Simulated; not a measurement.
Run report: HBr, single-point calculation

System: HBr (4 atoms in the cell).
Method: DFT PBEsol, scalar-relativistic, plane waves, PAW, no spin polarisation.

The structure derives from an entry of the Crystallography Open Database. Figures and captions count atoms from 1; the log counts them from 0 in places.

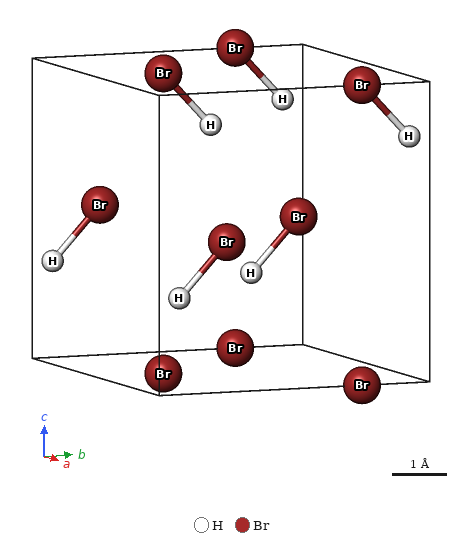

**Figure 1.** The structure as given in the input (ball-and-stick view of the cell 2 times as large as that of the calculation, set on its symmetry axes, seen slightly off an axis; bonded neighbours outside the cell are drawn too). Near neighbours in the crystal (not all of them lie inside the picture): H has 1 Br at 1.38 Å; Br has 1 H at 1.38 Å.

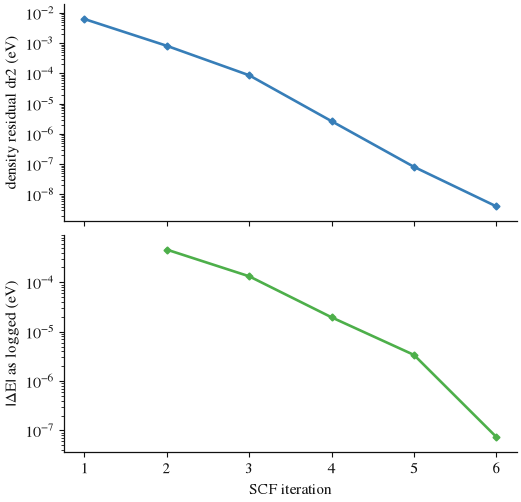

**Figure 2.** Convergence of the self-consistent field: density residual dr2 and size of the energy change against the SCF iteration. The residual falls at every step.

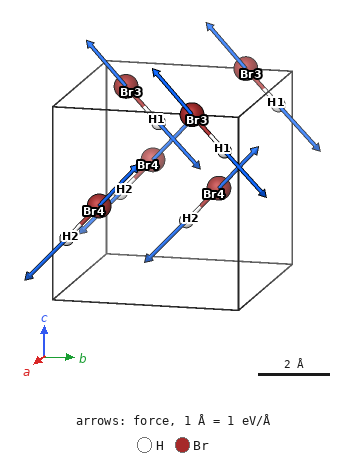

**Figure 3.** Forces on the atoms as blue arrows (ball-and-stick view of the cell 2 times as large as that of the calculation, set on its symmetry axes, seen slightly off an axis; atoms are numbered from 1 in the order of the input). The largest act on H1, H2 (1.80 eV/Å); Br3, Br4 (1.75 eV/Å). The geometry is not a stationary point of this energy.

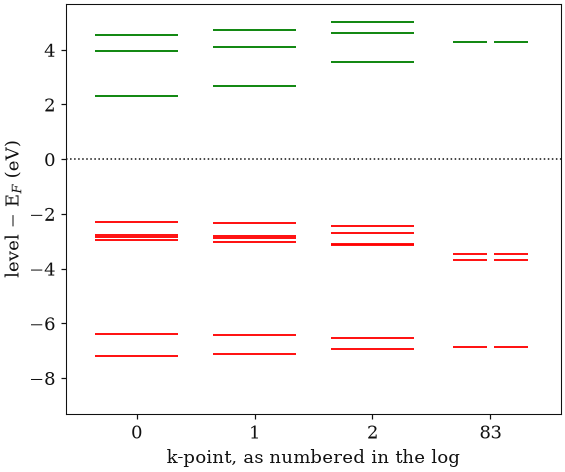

**Figure 4.** Kohn–Sham levels near the Fermi level (dotted) at the few k-points that the log prints; levels within 0.02 eV of each other stand side by side. Among these points the highest filled and lowest empty levels are 4.62 eV apart, which is the gap on the mesh.

The input that produced these results follows, with the program's output.

**Input**
```yaml
crystal:
  lattice:
    - [3.06, -2.72, 0.0]
    - [3.06, 2.72, 0.0]
    - [0.0, 0.0, 5.614]
  atoms:
    - { symbol: H, position: [0.925, 0.075, 0.179] }
    - { symbol: H, position: [0.075, 0.925, 0.679] }
    - { symbol: Br, position: [0.75, 0.25, 0.0] }
    - { symbol: Br, position: [0.25, 0.75, 0.5] }
basis:
  ecutwfc: 420
  fft_grid_basis: typed
kpoints:
  mp_grid: { grid: [8, 8, 6] }
hamiltonian:
  xc: pbesol
  pseudopotentials: { kind: paw }
scf:
  occupations: { method: gaussian, width: 0.05 }
output:
  forces: true
  stress: true
  eigenvalues: true
  bader: true
  write_density: true
  volumetric_format: npy
  elf: true
```

Launched with:
```bash
dft run input.yaml --threads 1 --pin off --max-ram 2560MiB --backend cpu --events-out ev --progress --plain --runs-dir out
```

**Log**
```
Engine: dft, aarch64-unknown-linux-gnu
Pseudopotentials: kind: paw
Pseudopotential: H, paw, valence charge 1, recommended cutoff 420 eV (normal), H.paw
Pseudopotential: Br, paw, valence charge 7, recommended cutoff 420 eV (normal), Br.paw
Functional definition: PBEsol
  exchange = pbesol_x
  correlation = pbesol_c
Crystal: 4 atoms, lattice volume = 93.453 Å³
Basis set: ecut = 420 eV, 1825 PW (Γ), exchange–correlation on 60×60×80 points (8 copies of the dense FFT grid, shifted against one another)
Bands: 12, of which v1, the nominal top of the filled ones, is band 8 counted from 1 (7 counted from 0)
Symmetry: 4 space group operations
Space group: Cmc21 (ITA 36), of the structure as read, at distance tolerance 4.5e-5 Å
k-points: 84 of 384 (time reversal used)
Non-local potential: H, projectors of the file, l = 0: 2, l = 1: 1
Non-local potential: Br, projectors of the file, l = 0: 2, l = 1: 2, l = 2: 2
PAW form: soft (Blöchl's): semilocal exchange-correlation on the pseudo side does not see the compensation charge
PAW frozen core: Br, regenerated for the run's functional, and the local potential with it (the file was generated under x = pbe(κ = 0.804, μ = 0.2195149727645171), c = pbe(β = 0.06672455060314922))
PAW one-centre angular grid: H, 110 points (default); XC on 64 Gauss nodes
PAW one-centre angular grid: Br, 110 points (default); XC on 64 Gauss nodes
Initial density: superposition of atomic densities (neutral atoms: chi_scale 0, normalization atom), corrected by the library's trained network
Initial wavefunctions: pseudopotential atomic-orbital guess
Functional: x = pbesol(κ = 0.804, μ = 0.12345679012345678), c = pbesol(β = 0.046)
SCF iter   1: F=—  HF=-5505.048266 eV  |F-HF|=—  |Δ(HF+E_count)|=         —  Δρ=3.19e-3  dr2=6.32e-3  ethr=1.77e-3  ⟨swp⟩=6.3  Hψ=7220  notcnv=0
preconditioner: auto → none  [insulator: Δε(μ)=4.640 eV  Ē_g=12.345 eV  σ=0.050 eV  W_gap=1.00  n_scr=14 (ndim 8)  ℏωp=15.4 eV  f_vac=0.034  D(μ)=0.00/eV (n_scr^D=0)  ε∞_Penn≈2.5]
SCF iter   2: F=—  HF=-5505.047808 eV  |F-HF|=—  |Δ(HF+E_count)|=   4.58e-4  Δρ=1.20e-3  dr2=8.22e-4  ethr=3.95e-5  ⟨swp⟩=2.2  Hψ=2374  notcnv=0
SCF iter   3: F=—  HF=-5505.047940 eV  |F-HF|=—  |Δ(HF+E_count)|=   1.32e-4  Δρ=4.09e-4  dr2=8.72e-5  ethr=5.14e-6  ⟨swp⟩=2.8  Hψ=1638  notcnv=0
SCF iter   4: F=—  HF=-5505.047960 eV  |F-HF|=—  |Δ(HF+E_count)|=   1.95e-5  Δρ=7.28e-5  dr2=2.65e-6  ethr=5.45e-7  ⟨swp⟩=2.8  Hψ=1567  notcnv=0
iter 5 did not close the SCF: its close was put off for the readings that it lacked (scf_convergence_deferred on its scf_iter line)
SCF iter   5: F=-5505.047963 eV  HF=-5505.047963 eV  |F-HF|=5.16e-8  |Δ(HF+E_count)|=   3.38e-6  Δρ=1.14e-5  dr2=8.18e-8  ethr=1.65e-8  ⟨swp⟩=2.5  Hψ=1741  notcnv=0
SCF iter   6: F=-5505.047963 eV  HF=-5505.047963 eV  |F-HF|=4.12e-9  |Δ(HF+E_count)|=   7.37e-8  Δρ=2.56e-6  dr2=4.03e-9  ethr=5.11e-10  ⟨swp⟩=4.7  Hψ=5811  notcnv=0
SCF 1 converged in 6 iterations: F = -5505.047963 eV  dr2 = 4.03e-9
  greatest PAW one-centre occupation: 0.915 electrons in one spin orbital (limit 2), on the Br atom at site 3 (counted from 0), in its partial waves of l = 0
SCF converged after 6 iterations
Free energy (F): -5505.047963 eV
Harris-Foulkes:  -5505.047963 eV  (|F-HF|=4.12e-9)
Internal energy: -5505.047963 eV  (E = F + TS)
E sigma→0 (E₀):  -5505.047963 eV
Fermi energy:    1.680456 eV
--- Per-component energies (eV) ---
  E_band       = -90.997707
  E_kinetic    = 292.001283
  E_local      = -570.219710  (includes V_loc(G=0)·N_el)
  E_nonlocal   = 145.349916
  E_hartree    = 147.519442
  E_xc         = -539.186737
  E_vxc        = -228.463021  (∫ρ·V_xc dr)
  E_paw        = -4406.900002  (= ΣΔE_a)
  E_vpaw       = -24.703394  (= ΣTr[D̂ρ^β])
  E_aug_tail   = -0.002243  (compensation charges beyond the density's cutoff)
  E_ewald      = -573.794454
  E_core_change = 0.184541  (= ΣΔE_core)
  E_smearing   = -0.000000  (= −TS)
  E_closure    = -0.000000  (closes the sum)
  Σ components = -5505.047963   (vs F -5505.047963, Δ=0.00e0)
--- Forces (eV/Å), atoms counted from 1 ---
  atom   1  H      0.00000000    -1.24451935     1.29724710
  atom   2  H      0.00000000     1.24451935     1.29724710
  atom   3  Br     0.00000000     1.18122719    -1.29723541
  atom   4  Br     0.00000000    -1.18122719    -1.29723541
  max |Σ_I F_I| component: 2.34e-5 eV/Å
--- Stress (GPa, compression-positive) ---
        0.224201       0.000000       0.000000
        0.000000       3.736484       0.000000
        0.000000       0.000000       4.079583
  P = ⅓ Tr σ = 2.6801 GPa (26.801 kbar)
--- Band table (eV; the first three rows and the last of 84) ---
  k-point 0: bands = ["-14.9597", "-14.4108", "-5.5132", "-4.7216", "-1.2915", "-1.1514", "-1.0884", "-0.6303", "3.9912", "5.6183", "6.2235", "7.4080"]
  k-point 1: bands = ["-14.9258", "-14.4508", "-5.4435", "-4.7495", "-1.3518", "-1.2118", "-1.1181", "-0.6669", "4.3492", "5.7992", "6.3995", "7.5297"]
  k-point 2: bands = ["-14.8311", "-14.5573", "-5.2600", "-4.8487", "-1.4743", "-1.4306", "-1.0259", "-0.7655", "5.2341", "6.3103", "6.6795", "7.8938"]
  k-point 83: bands = ["-14.5281", "-14.5281", "-5.1748", "-5.1748", "-1.9900", "-1.9900", "-1.7946", "-1.7946", "5.9751", "5.9751", "7.8013", "7.8013"]
--- Bader charges: 4 sites ---
  site symbol  charge [e]  shift [e]
     0      H      0.1775     0.0062
     1      H      0.1775     0.0062
     2     Br     -0.1775     0.0062
     3     Br     -0.1775     0.0062
  estimated error of the sums over rays = 1.4e-4 e
```

**Results in brief**

```tsv
quantity	value
outcome	converged
space group (tolerance 0.01 Å)	Cmc2₁ (36)
electrons treated	16
free energy	−5505.0480 eV
Fermi energy	1.680 eV
gap on the k-point mesh	4.62 eV
pressure	2.68 GPa
largest force (length of the vector)	1.798 eV/Å
hardware	1 thread of Arm Neoverse N1, 98 GiB of memory available, shared host
wall time	91 s
peak memory	0.39 GiB
```
